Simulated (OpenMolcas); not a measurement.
**Pr⁴⁺: multiconfigurational calculation**

Pr⁴⁺, among 8 point charges of −2 e at 2.44 Å, hexagonal bipyramid (D6h), axial distortion 1.17, whose field is part of the energies. Computed at this level: state-averaged CASSCF, active space 1 electron in the shell 4f, basis ANO-RCC-VDZP, DKH2 scalar Hamiltonian, spin-orbit coupling by RASSI with atomic mean-field integrals (OpenMolcas).

**Summary**

```tsv
quantity	value
outcome	converged
energy of the lowest spin-free term	−9240.49536 hartree
energy of the lowest spin-orbit level	−9240.50322 hartree
largest spread among components of a term	0.0 cm⁻¹
hardware	1 thread of Arm Neoverse V2, 24 GiB of memory available, shared host
wall time	1.9 s
```

**Notes**

To bear in mind: point charges have no covalency.

**Input file**
```
&GATEWAY
Coord
1

Pr 0.0 0.0 0.0
Basis=ANO-RCC-VDZP
Group=XYZ
NoMove
AngMom=0.0 0.0 0.0
AMFI
XField
4 Angstrom 0
2.440000 0.000000 0.000000 -2.000000
1.220000 2.113102 0.000000 -2.000000
1.220000 -2.113102 0.000000 -2.000000
0.000000 0.000000 2.854800 -2.000000
&SEWARD
&RASSCF
FileOrb=start.orb
Symmetry=2
Spin=2
nActEl=1 0 0
Inactive=15 12
Ras2=0 7
CIRoot=7 7 1
SDav=7
CIMx=300
Iter=120 100
PrWF=0.3
OrbListing=Nothing
MaxOrb=0
>>> COPY $Project.JobIph JOB001
&RASSI
NrOfJobIphs=1 7
1 2 3 4 5 6 7
IphNames
JOB001
EJob
SpinOrbit
DIPRint=1.0
SOCoupling=1000.0
Subsets=2
Property=9
'ANGMOM' 1 'ANGMOM' 2 'ANGMOM' 3 'MLTPL  1' 1 'MLTPL  1' 2 'MLTPL  1' 3
'AMFI' 1 'AMFI' 2 'AMFI' 3
SOProperty=3
'ANGMOM' 1 'ANGMOM' 2 'ANGMOM' 3
```

The file start.orb holds starting orbitals from an earlier step. A driver script formed the levels outside the program, from RASSI's spin-orbit matrix and the active-space energies, averaged over the components of each term or state.

Run as:
```bash
OMP_NUM_THREADS=1 MOLCAS_MEM=2252 MOLCAS_PROJECT=a pymolcas a.inp > a.log  # once for each step of the input, in one work folder
```

**Output (extracts)**
```
--- SEWARD ---
Basis set label: PR.ANO-RCC...7S6P4D2F1G.

      Electronic valence basis set:
      ------------------
      Associated Effective Charge  59.000000 au
      Associated Actual Charge     59.000000 au
      Nuclear Model: Point charge

      Shell  nPrim  nBasis  Cartesian Spherical Contaminant
         s      25       7        X
         p      22       6        X
         d      15       4                 X
         f      11       2                 X
         g       4       1                 X
                  Relativistic Douglas-Kroll-Hess integrals:
                    - DKH order of Hamiltonian: 2
                    - DKH order of Properties : 0
                  Atomic mean-field integrals
--- RASSCF ---
Wave function specifications:
      -----------------------------

      Number of closed shell electrons          54
      Number of electrons in active shells       1
      Max number of holes in RAS1 space          0
      Max nr of electrons in RAS3 space          0
      Number of inactive orbitals               27
      Number of active orbitals                  7
      Number of secondary orbitals              34
      Spin quantum number                      0.5
      State symmetry                             2
Orbital specifications:
      -----------------------

      Symmetry species                           1   2
                                                ag  au
      Frozen orbitals                            0   0
      Inactive orbitals                         15  12
      Active orbitals                            0   7
      RAS1 orbitals                              0   0
      RAS2 orbitals                              0   7
      RAS3 orbitals                              0   0
      Secondary orbitals                        21  13
      Deleted orbitals                           0   0
      Number of basis functions                 36  32
      Number of CSFs                             7
      Number of root(s) required                 7
      Iter CI   SX   CI       RASSCF       Energy    max ROT     max BLB   max BLB  Level Ln srch  Step   QN
          iter iter root      energy       change     param      element    value   shift minimum  type update
 Nr of preliminary CI iterations:   1
      Total energies have been shifted. Add                -9000.00 au
        1   1    8    0  -240.17495422    0.00E+00  -1.77E-01*  11  24 2 -4.81E-01*  0.04   0.00    SX    NO
        2   1    8    0  -240.48072477   -3.06E-01* -5.23E-02   11  24 1  8.72E-02*  0.42   0.00    SX    NO
        3   1    7    0  -240.49095329   -1.02E-02* -7.71E-03   11  21 2  1.75E-02*  0.36   0.00    SX    NO
        4   1    7    0  -240.49146278   -5.09E-04*  3.76E-03   11  21 2  3.89E-03*  0.38   0.00    SX    NO
        5   1    6    0  -240.49150708   -4.43E-05*  1.87E-03   10  17 2 -2.18E-03*  0.37   1.24    QN   YES
        6   1    6    0  -240.49151639   -9.32E-06* -9.63E-04   10  17 2 -7.35E-04*  0.38   1.06    QN   YES
        7   1    6    0  -240.49151756   -1.17E-06*  5.01E-04   11  21 2 -3.47E-04*  0.38   1.12    QN   YES
        8   1    5    0  -240.49151783   -2.62E-07*  2.38E-04   12  16 2  8.85E-05   0.38   1.13    QN   YES
        9   1    5    0  -240.49151784   -1.52E-08*  1.16E-04   12  16 2  4.21E-05   0.38   0.81    QN   YES
       10   1    4    0  -240.49151785   -3.74E-09   1.02E-05   12  16 2  2.30E-05   0.38   1.12    QN   YES
      Convergence after 10 iterations
       11   1    4    0  -240.49151785   -4.82E-10   1.02E-05   12  16 2  1.01E-05   0.38   1.12    QN   YES
      Natural orbitals and occupation numbers for root  1
      sym 2:   0.000000   0.000000  -0.000000   1.000000   0.000000  -0.000000  -0.000000
      Natural orbitals and occupation numbers for root  2
      sym 2:  -0.000000  -0.000000   1.000000   0.000000   0.000000  -0.000000   0.000000
      Natural orbitals and occupation numbers for root  3
      sym 2:   0.000000   0.000000   0.000000  -0.000000   1.000000  -0.000000  -0.000000
::    RASSCF root number  1 Total energy:  -9240.49535594
::    RASSCF root number  2 Total energy:  -9240.49474328
::    RASSCF root number  3 Total energy:  -9240.49474328
::    RASSCF root number  4 Total energy:  -9240.49298419
::    RASSCF root number  5 Total energy:  -9240.49298419
::    RASSCF root number  6 Total energy:  -9240.48531057
::    RASSCF root number  7 Total energy:  -9240.48450347
--- RASSI ---
SPIN-FREE ENERGIES:
  (Shifted by EMIN (a.u.) =      -9240.4953559373)

 SF State       Relative EMIN(au)   Rel lowest level(eV)    D:o, cm**(-1)      L_eff

     1             0.0000000000        0.0000000000              0.0000         3.0
     2             0.0006126604        0.0166713380            134.4634         3.0
     3             0.0006126604        0.0166713380            134.4634         3.0
     4             0.0023717432        0.0645384191            520.5375         3.0
     5             0.0023717432        0.0645384191            520.5375         3.0
     6             0.0100453642        0.2733482859           2204.7026         3.0
     7             0.0108524679        0.2953106957           2381.8414         3.0
     Dipole printing threshold changed to   1.00000000E+00
Eigenvalues of complex Hamiltonian:
   -----------------------------------
  (Shifted by EMIN (a.u.) =      -9240.4953559373)

 SO State       Relative EMIN(au)   Rel lowest level(eV)    D:o, cm**(-1)     J-value

     1            -0.0078603534        0.0000000000              0.0000         2.5
     2            -0.0078603534        0.0000000000              0.0000         2.5
     3            -0.0063303913        0.0416323901            335.7879         2.1
     4            -0.0063303913        0.0416323901            335.7879         2.1
     5             0.0002170651        0.2197977549           1772.7884         1.3
     6             0.0002170651        0.2197977549           1772.7884         1.3
     7             0.0063969728        0.3879616101           3129.1214         3.5
     8             0.0063969728        0.3879616101           3129.1214         3.5
     9             0.0073060453        0.4126987333           3328.6398         3.2
    10             0.0073060453        0.4126987333           3328.6398         3.2
    11             0.0104943176        0.4994560422           4028.3847         2.5
    12             0.0104943176        0.4994560422           4028.3847         2.5
    13             0.0166429833        0.6667697616           5377.8608         1.4
    14             0.0166429833        0.6667697616           5377.8608         1.4
Weights of the five most important spin-orbit-free states for each spin-orbit state.

 SO State  Total energy (au)           Spin-free states, spin, and weights
 -------------------------------------------------------------------------------------------------------
    1        -0.007860       1 0.5  0.4487    2 0.5  0.2757    3 0.5  0.2757    5 0.5  0.0000    4 0.5  0.0000
    2        -0.007860       1 0.5  0.4487    2 0.5  0.2757    3 0.5  0.2757    5 0.5  0.0000    4 0.5  0.0000
    3        -0.006330       4 0.5  0.3307    5 0.5  0.3307    3 0.5  0.1693    2 0.5  0.1693    1 0.5  0.0000
    4        -0.006330       4 0.5  0.3307    5 0.5  0.3307    3 0.5  0.1693    2 0.5  0.1693    1 0.5  0.0000
    5         0.000217       6 0.5  0.3184    7 0.5  0.2885    5 0.5  0.1966    4 0.5  0.1966    3 0.5  0.0000
    6         0.000217       6 0.5  0.3184    7 0.5  0.2885    5 0.5  0.1966    4 0.5  0.1966    3 0.5  0.0000
    7         0.006397       1 0.5  0.5513    2 0.5  0.2243    3 0.5  0.2243    4 0.5  0.0000    5 0.5  0.0000
    8         0.006397       1 0.5  0.5513    2 0.5  0.2243    3 0.5  0.2243    4 0.5  0.0000    5 0.5  0.0000
    9         0.007306       3 0.5  0.3307    2 0.5  0.3307    4 0.5  0.1693    5 0.5  0.1693    1 0.5  0.0000
   10         0.007306       3 0.5  0.3307    2 0.5  0.3307    4 0.5  0.1693    5 0.5  0.1693    1 0.5  0.0000
   11         0.010494       5 0.5  0.3032    4 0.5  0.3032    6 0.5  0.2225    7 0.5  0.1710    3 0.5  0.0000
   12         0.010494       5 0.5  0.3032    4 0.5  0.3032    6 0.5  0.2225    7 0.5  0.1710    3 0.5  0.0000
```

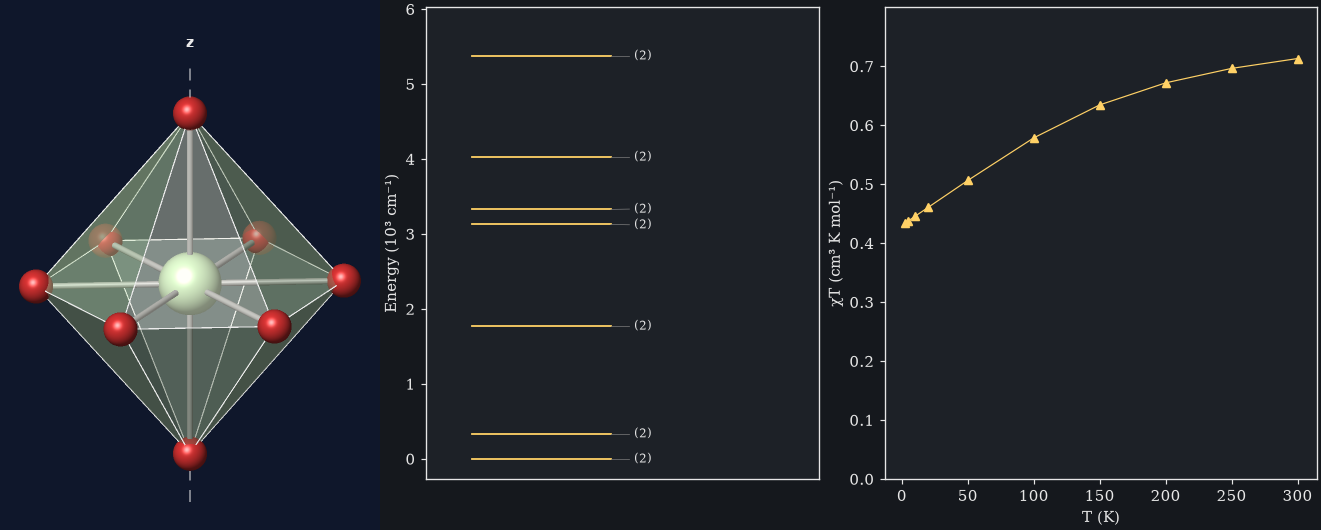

**Figure 1.** Pr⁴⁺ (4f) among 8 point charges of −2 e at 2.44 Å, arranged as: hexagonal bipyramid (D6h), axial distortion 1.17, with its levels and susceptibility. Labels give the representation in O, Td, D4 or D3 as the site allows (double group for half-integer spin) where it could be assigned and, in brackets, the degeneracy; spin-free states, where drawn, share the zero of the spin-orbit levels. Powder susceptibility by Van Vleck's formula. The ground level is a Kramers doublet, 100 % from states of spin multiplicity 2, effective J = 2.50, with |mJ| = 1/2 the largest share (100 %). Its principal g values are 0.90, 2.55 and 2.55, easy-plane. The next level lies at 336 cm⁻¹. The lowest J multiplet spreads over 1,770 cm⁻¹. χT is 0.434 cm³ K mol⁻¹ at 2 K and 0.713 at 300 K, an effective moment of 2.39 μB.
